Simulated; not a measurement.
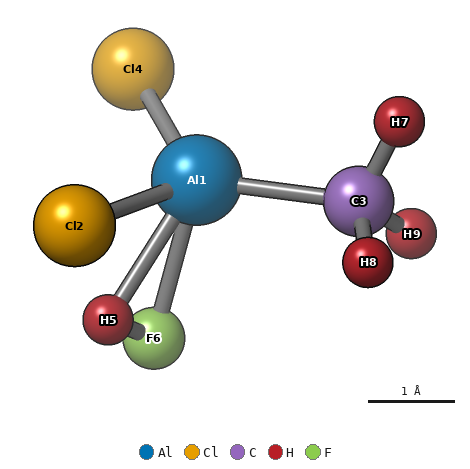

**Figure 1.** The starting structure (ball-and-stick view, seen at a tilt; atoms are numbered from 1 in the order of the input). Sticks mark near contacts. Bond lengths as drawn: Al–C 1.98 Å, Al–Cl 2.03 to 2.16 Å, Al–F 2.01 Å, Al–H 1.94 Å, C–H 1.09 Å and F–H 1.05 Å.

## Geometry relaxation of CH4AlCl2F

- system: CH4AlCl2F
- method: RKS PBE0-D4/def2-SVP

The input holds or restrains some coordinates. Figures and captions count atoms from 1; the log counts them from 0 in places.

Input
```yaml
crystal:
  periodic: [false, false, false]
  atoms:
    - {symbol: Al, position_ang: [-0.224900, 0.501700, 0.510400]}
    - {symbol: Cl, position_ang: [1.672700, 0.682500, 1.523000]}
    - {symbol: C, position_ang: [-0.072100, -0.120300, -1.362200]}
    - {symbol: Cl, position_ang: [-1.696100, 1.639200, 1.333200]}
    - {symbol: H, position_ang: [0.670900, -0.712200, 1.737700]}
    - {symbol: F, position_ang: [-0.212000, -1.230200, 1.525300]}
    - {symbol: H, position_ang: [-0.116300, 0.695900, -2.086800]}
    - {symbol: H, position_ang: [0.861400, -0.656100, -1.549600]}
    - {symbol: H, position_ang: [-0.883600, -0.800600, -1.631000]}
basis:
  gaussian: {orbitals: def2-SVP}
hamiltonian: {xc: pbe0, dispersion: d4}
relax: {f_tol: 0.04, max_steps: 150, escape_saddle: false, constraints: [{distance: [0, 5]}, {distance: [1, 4]}, {distance: [0, 1]}, {distance: [4, 5]}]}
```

Run on 4 threads of Intel Xeon @ 2.50GHz, 31 GiB of memory available, shared host.

Launch command:
```bash
dft run in.yaml --threads 4 --pin off --events-out ev --progress --plain --max-ram 9574MiB
```

Output
```
Functional definition: PBE0
  name "PBE0"
  cite "Adamo & Barone, J. Chem. Phys. 110, 6158 (1999) doi:10.1063/1.478522"
  cite "Perdew, Burke & Ernzerhof, Phys. Rev. Lett. 77, 3865 (1996) doi:10.1103/PhysRevLett.77.3865"
  parent pbe
  parameter a = 0.25
  parameter kappa = 0.804
  parameter beta = 0.06672455060314922
  exchange = (1 - a)*pbe_x(kappa = kappa, mu = beta*pi^2/3) + a*exact_x
  correlation = pbe_c(beta = beta)
1031 factors; integrals over basis functions are off by at most 3.7e-4 eV
mean field evaluation 1: about -35432.3079 eV, gradient 4.9e1 eV
mean field evaluation 2: about -35429.9251 eV, gradient 5.7e1 eV
mean field evaluation 4: about -35437.7659 eV, gradient 2.4e0 eV
mean field evaluation 8: about -35437.7914 eV, gradient 9.5e-2 eV
mean field evaluation 16: about -35437.7914 eV, gradient 4.2e-5 eV
mean field -35437.79139775 eV, -1302.3148132697 hartree, gradient 4.2e-5 eV, S^2 0.000000; 0 other end points of the search recorded, 0 dependent functions left out
the calculation of the forces begins
reference -35437.79142529 eV, -1302.3148142816 hartree; 33, 33 occupied and 69, 69 virtual orbitals, 1031 factors
relax step   1: F+E_penalty+E_count = -35437.97509890 eV  Δ(F+E_penalty+E_count) = +0.000e0 eV  max|allowed force component| = 1.768e0 eV/Å  Δτ_max = 0.0000 Å  (25 SCF iters, accepted)
  distance Al 0 - F 5 held at 2.007403 Å   reaction = +4.8343e-1 eV/Å
  distance Cl 1 - H 4 held at 1.730574 Å   reaction = -3.8745e-1 eV/Å
  distance Al 0 - Cl 1 held at 2.158456 Å   reaction = -8.1602e-1 eV/Å
  distance H 4 - F 5 held at 1.045443 Å   reaction = +7.9811e-1 eV/Å
these checks for a lower state are left out or cut short: starts, cluster_reference, orbital_swaps, neighbouring_geometries, increment
1031 factors; integrals over basis functions are off by at most 3.3e-4 eV
mean field -35437.95799054 eV, -1302.3209354416 hartree, gradient 1.4e-5 eV, S^2 0.000000; 0 other end points of the search recorded, 0 dependent functions left out
the calculation of the forces begins
reference -35437.95801811 eV, -1302.3209364549 hartree; 33, 33 occupied and 69, 69 virtual orbitals, 1031 factors
relax step   2: F+E_penalty+E_count = -35438.14034613 eV  Δ(F+E_penalty+E_count) = -1.652e-1 eV  max|allowed force component| = 2.681e-1 eV/Å  Δτ_max = 0.1312 Å  (28 SCF iters, accepted)
  distance Al 0 - F 5 held at 2.007403 Å   reaction = +3.4481e-1 eV/Å
  distance Cl 1 - H 4 held at 1.730574 Å   reaction = -5.0888e-1 eV/Å
  distance Al 0 - Cl 1 held at 2.158456 Å   reaction = -9.4394e-1 eV/Å
  distance H 4 - F 5 held at 1.045443 Å   reaction = +7.5132e-1 eV/Å
these checks for a lower state are left out or cut short: starts, cluster_reference, orbital_swaps, neighbouring_geometries, increment
1031 factors; integrals over basis functions are off by at most 3.3e-4 eV
mean field -35437.96448103 eV, -1302.3211739629 hartree, gradient 6.5e-6 eV, S^2 0.000000; 0 other end points of the search recorded, 0 dependent functions left out
the calculation of the forces begins
reference -35437.96450861 eV, -1302.3211749764 hartree; 33, 33 occupied and 69, 69 virtual orbitals, 1031 factors
relax step   3: F+E_penalty+E_count = -35438.14708750 eV  Δ(F+E_penalty+E_count) = -6.741e-3 eV  max|allowed force component| = 1.085e-1 eV/Å  Δτ_max = 0.0834 Å  (28 SCF iters, accepted)
  distance Al 0 - F 5 held at 2.007403 Å   reaction = +3.5045e-1 eV/Å
  distance Cl 1 - H 4 held at 1.730574 Å   reaction = -5.5077e-1 eV/Å
  distance Al 0 - Cl 1 held at 2.158456 Å   reaction = -8.9492e-1 eV/Å
  distance H 4 - F 5 held at 1.045443 Å   reaction = +7.2400e-1 eV/Å
these checks for a lower state are left out or cut short: starts, cluster_reference, orbital_swaps, neighbouring_geometries, increment
1031 factors; integrals over basis functions are off by at most 3.4e-4 eV
mean field evaluation 32: about -35437.9537 eV, gradient 1.7e-2 eV
mean field -35437.96814307 eV, -1302.3213085402 hartree, gradient 6.5e-6 eV, S^2 0.000000; 0 other end points of the search recorded, 0 dependent functions left out
the calculation of the forces begins
reference -35437.96817069 eV, -1302.3213095552 hartree; 33, 33 occupied and 69, 69 virtual orbitals, 1031 factors
relax step   4: F+E_penalty+E_count = -35438.15087426 eV  Δ(F+E_penalty+E_count) = -3.787e-3 eV  max|allowed force component| = 9.857e-2 eV/Å  Δτ_max = 0.0501 Å  (27 SCF iters, accepted)
  distance Al 0 - F 5 held at 2.007403 Å   reaction = +3.9919e-1 eV/Å
  distance Cl 1 - H 4 held at 1.730574 Å   reaction = -5.5125e-1 eV/Å
  distance Al 0 - Cl 1 held at 2.158456 Å   reaction = -8.5339e-1 eV/Å
  distance H 4 - F 5 held at 1.045443 Å   reaction = +7.2480e-1 eV/Å
these checks for a lower state are left out or cut short: starts, cluster_reference, orbital_swaps, neighbouring_geometries, increment
1031 factors; integrals over basis functions are off by at most 3.4e-4 eV
mean field -35437.97027106 eV, -1302.3213867424 hartree, gradient 6.7e-6 eV, S^2 0.000000; 0 other end points of the search recorded, 0 dependent functions left out
the calculation of the forces begins
reference -35437.97029867 eV, -1302.3213877572 hartree; 33, 33 occupied and 69, 69 virtual orbitals, 1031 factors
relax step   5: F+E_penalty+E_count = -35438.15287741 eV  Δ(F+E_penalty+E_count) = -2.003e-3 eV  max|allowed force component| = 5.362e-2 eV/Å  Δτ_max = 0.0364 Å  (28 SCF iters, accepted)
  distance Al 0 - F 5 held at 2.007403 Å   reaction = +3.6924e-1 eV/Å
  distance Cl 1 - H 4 held at 1.730574 Å   reaction = -5.3760e-1 eV/Å
  distance Al 0 - Cl 1 held at 2.158456 Å   reaction = -8.7855e-1 eV/Å
  distance H 4 - F 5 held at 1.045443 Å   reaction = +7.2749e-1 eV/Å
these checks for a lower state are left out or cut short: starts, cluster_reference, orbital_swaps, neighbouring_geometries, increment
1031 factors; integrals over basis functions are off by at most 3.4e-4 eV
mean field -35437.97077429 eV, -1302.3214052359 hartree, gradient 2.3e-5 eV, S^2 0.000000; 0 other end points of the search recorded, 0 dependent functions left out
the calculation of the forces begins
reference -35437.97080192 eV, -1302.3214062513 hartree; 33, 33 occupied and 69, 69 virtual orbitals, 1031 factors
relax step   6: F+E_penalty+E_count = -35438.15335753 eV  Δ(F+E_penalty+E_count) = -4.801e-4 eV  max|allowed force component| = 2.681e-2 eV/Å  Δτ_max = 0.0101 Å  (22 SCF iters, accepted)
  distance Al 0 - F 5 held at 2.007403 Å   reaction = +3.6768e-1 eV/Å
  distance Cl 1 - H 4 held at 1.730574 Å   reaction = -5.3505e-1 eV/Å
  distance Al 0 - Cl 1 held at 2.158456 Å   reaction = -8.7650e-1 eV/Å
  distance H 4 - F 5 held at 1.045443 Å   reaction = +7.2284e-1 eV/Å
1031 factors; integrals over basis functions are off by at most 3.4e-4 eV
mean field evaluation 64: about -35437.9708 eV, gradient 1.0e-3 eV
```

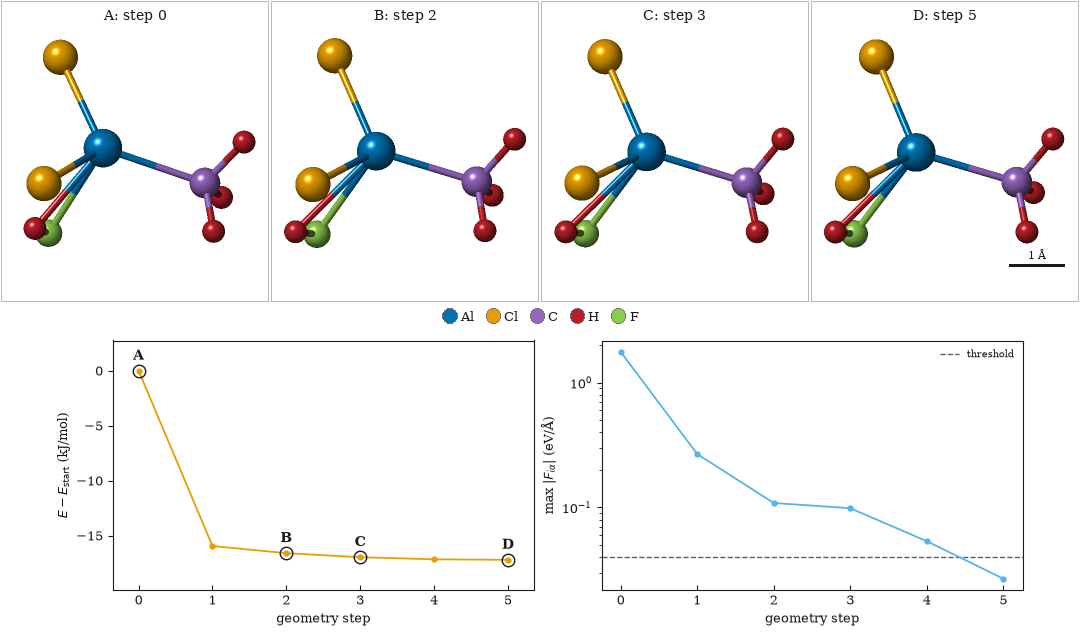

**Figure 2.** Frames of the restrained relaxation (ball-and-stick view, seen at a tilt) above the curves, on which the letters mark them (the first geometry is step 0 here and step 1 in the log).

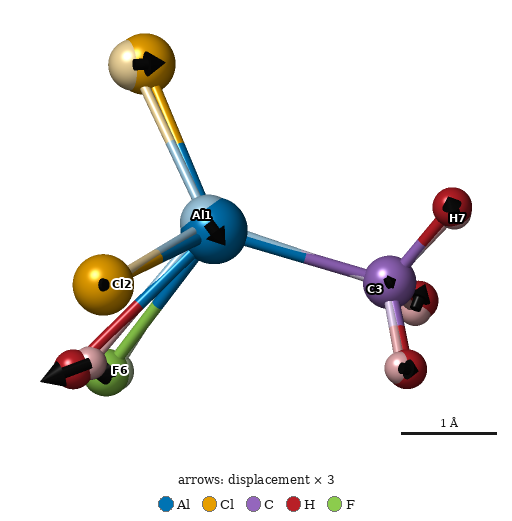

**Figure 3.** Start (faint) and end (solid) with the displacements as black arrows, magnified 3 times (ball-and-stick view, seen at a tilt). The two geometries are laid on each other by the best rigid fit. The largest move after the best rigid fit is that of H5, 0.19 Å. By element the largest moves are H 0.19 Å, Cl 0.12 Å, F 0.10 Å, Al 0.10 Å, C 0.04 Å. Among the contacts that change: Al1–H5 1.945 → 2.099 Å, Al1–Cl4 2.034 → 2.105 Å, Al1–C3 1.979 → 1.927 Å, C3–H7 1.092 → 1.102 Å. Among the angles that change: Al1–F6–H5 71.4° → 80.2°, C3–Al1–H5 111.4° → 119.0°, Al1–H5–F6 78.0° → 70.4°. After 5 geometry steps the energy has fallen by 17.2 kJ/mol. The largest force component goes from 1.8 to 0.027 eV/Å. (Atoms are counted from 1 in the order of the input.)

```
mean field -35437.97077429 eV, -1302.3214052359 hartree, gradient 2.3e-5 eV, S^2 0.000000; 1 other end points of the search recorded, 0 dependent functions left out
the calculation of the forces begins
reference -35437.97080192 eV, -1302.3214062513 hartree; 33, 33 occupied and 69, 69 virtual orbitals, 1031 factors
Total energy: -35438.15338516 eV, -1302.3281160616 hartree
Atom 0 at    -0.189688     0.430842     0.450383 Å, force    -0.751788    -0.393779    -0.226243 eV/Å
Atom 1 at     1.653360     0.670747     1.547904 Å, force     1.029280     0.537335     0.325590 eV/Å
Atom 2 at    -0.089163    -0.109432    -1.396654 Å, force    -0.004393    -0.002059    -0.026814 eV/Å
Atom 3 at    -1.738193     1.627782     1.225357 Å, force     0.003906    -0.005555     0.004568 eV/Å
Atom 4 at     0.741611    -0.754589     1.911247 Å, force    -0.894139    -0.756459    -0.096490 eV/Å
Atom 5 at    -0.145238    -1.213263     1.601299 Å, force     0.605472     0.620884     0.008580 eV/Å
Atom 6 at    -0.102563     0.766979    -2.065079 Å, force     0.007016    -0.009395     0.011673 eV/Å
Atom 7 at     0.825966    -0.683516    -1.609914 Å, force    -0.004570     0.000595     0.000673 eV/Å
Atom 8 at    -0.956091    -0.735651    -1.664543 Å, force     0.009217     0.008435    -0.001536 eV/Å
Dipole moment:     0.251051    -0.270683    -0.156724 e Å
```

Trajectory as extended XYZ (Å, eV, eV/Å), 6 frames, from step=1 to step=6
```
9
Properties=species:S:1:pos:R:3:forces:R:3 step=1 energy=-35437.97510
Al   -0.2249    0.5017    0.5104    0.0161  -1.2062  -1.9065
Cl    1.6727    0.6825    1.5230    0.6727   0.2446   0.3349
C    -0.0721   -0.1203   -1.3622   -0.1523   0.3860   0.6377
Cl   -1.6961    1.6392    1.3332   -0.9255   0.7442   0.4908
H     0.6709   -0.7122    1.7377   -0.4039  -1.2933   0.5272
F    -0.2120   -1.2302    1.5253    0.7955   1.1215  -0.0855
H    -0.1163    0.6959   -2.0868    0.0012   0.3410  -0.1524
H     0.8614   -0.6561   -1.5496    0.3181  -0.1238   0.1049
H    -0.8836   -0.8006   -1.6310   -0.3219  -0.2138   0.0489
9
Properties=species:S:1:pos:R:3:forces:R:3 step=2 energy=-35438.14035
Al   -0.2148    0.4800    0.4672   -0.7480  -0.4856  -0.5475
Cl    1.6553    0.6532    1.5310    1.0071   0.5008   0.3440
C    -0.0855   -0.1057   -1.3845   -0.0535   0.1168   0.2399
Cl   -1.7392    1.6778    1.2889    0.0470  -0.0313  -0.0355
H     0.7342   -0.7812    1.8295   -0.9095  -0.7599  -0.0040
F    -0.1771   -1.2102    1.5495    0.6661   0.6435   0.0056
H    -0.1282    0.7232   -2.1061   -0.0049   0.0669   0.0069
H     0.8619   -0.6412   -1.5447    0.0486  -0.0273  -0.0085
H    -0.9066   -0.7959   -1.6309   -0.0530  -0.0238  -0.0009
9
Properties=species:S:1:pos:R:3:forces:R:3 step=3 energy=-35438.14709
Al   -0.1968    0.4538    0.4490   -0.7212  -0.4325  -0.2945
Cl    1.6534    0.6519    1.5429    1.0498   0.5813   0.3709
C    -0.0925   -0.1031   -1.3962    0.0203  -0.0028   0.0345
Cl   -1.7237    1.6577    1.2569    0.0140  -0.0251  -0.0103
H     0.7204   -0.7589    1.9087   -0.8626  -0.7889  -0.2377
F    -0.1476   -1.2213    1.5540    0.5159   0.6414   0.1553
H    -0.1330    0.7459   -2.0968   -0.0007  -0.0003   0.0230
H     0.8485   -0.6482   -1.5749   -0.0255   0.0051  -0.0347
H    -0.9287   -0.7779   -1.6436    0.0100   0.0217  -0.0066
9
Properties=species:S:1:pos:R:3:forces:R:3 step=4 energy=-35438.15087
Al   -0.1901    0.4414    0.4433   -0.7258  -0.4403  -0.1446
Cl    1.6425    0.6760    1.5593    1.0560   0.5329   0.3194
C    -0.0855   -0.1176   -1.3961   -0.0664   0.0986  -0.0786
Cl   -1.7207    1.6399    1.2503   -0.0219  -0.0002  -0.0429
H     0.7319   -0.7553    1.9018   -0.9057  -0.7571  -0.1131
F    -0.1521   -1.2120    1.5812    0.6136   0.6088   0.0398
H    -0.1167    0.7584   -2.0652    0.0138  -0.0267  -0.0089
H     0.8366   -0.6761   -1.6147    0.0205  -0.0181   0.0180
H    -0.9458   -0.7548   -1.6598    0.0160   0.0021   0.0107
9
Properties=species:S:1:pos:R:3:forces:R:3 step=5 energy=-35438.15288
Al   -0.1882    0.4346    0.4509   -0.7712  -0.3879  -0.2063
Cl    1.6548    0.6669    1.5501    1.0326   0.5384   0.3227
C    -0.0896   -0.1088   -1.3938   -0.0014   0.0068  -0.0536
Cl   -1.7390    1.6334    1.2194    0.0145  -0.0068   0.0099
H     0.7438   -0.7612    1.9045   -0.9145  -0.7433  -0.0882
F    -0.1484   -1.2120    1.5983    0.6192   0.6072   0.0036
H    -0.1111    0.7657   -2.0652    0.0089  -0.0203   0.0184
H     0.8299   -0.6761   -1.6060   -0.0041  -0.0046  -0.0089
H    -0.9524   -0.7425   -1.6582    0.0159   0.0105   0.0023
9
Properties=species:S:1:pos:R:3:forces:R:3 step=6 energy=-35438.15336
Al   -0.1897    0.4308    0.4504   -0.7518  -0.3938  -0.2262
Cl    1.6534    0.6707    1.5479    1.0293   0.5373   0.3256
C    -0.0892   -0.1094   -1.3967   -0.0044  -0.0021  -0.0268
Cl   -1.7382    1.6278    1.2254    0.0039  -0.0056   0.0046
H     0.7416   -0.7546    1.9112   -0.8941  -0.7565  -0.0965
F    -0.1452   -1.2133    1.6013    0.6055   0.6209   0.0086
H    -0.1026    0.7670   -2.0651    0.0070  -0.0094   0.0117
H     0.8260   -0.6835   -1.6099   -0.0046   0.0006   0.0007
H    -0.9561   -0.7357   -1.6645    0.0092   0.0084  -0.0015
```

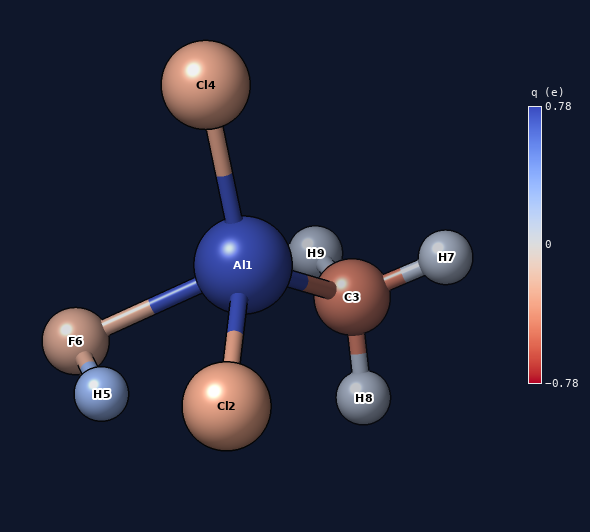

**Figure 4.** Mulliken charges, as the colour of each atom (ball-and-stick view, seen at a tilt; atoms are numbered from 1 in the order of the input). By element: Al +0.74, Cl −0.30 to −0.29, C −0.44, H +0.08 to +0.29 and F −0.24 e.

Summary

```csv
quantity,value
outcome,converged under the restraints of the input
total energy,−35438.1534 eV
mean-field energy,−35437.9708 eV
dispersion energy,−0.1826 eV
SCF solution under orbital rotations,stable
"largest force (length of the vector) at the end, held atoms and coordinates included",1.206 eV/Å
dipole moment,1.93 D
wall time,16 s (CPU time 55 s)
peak memory,0.25 GiB
```
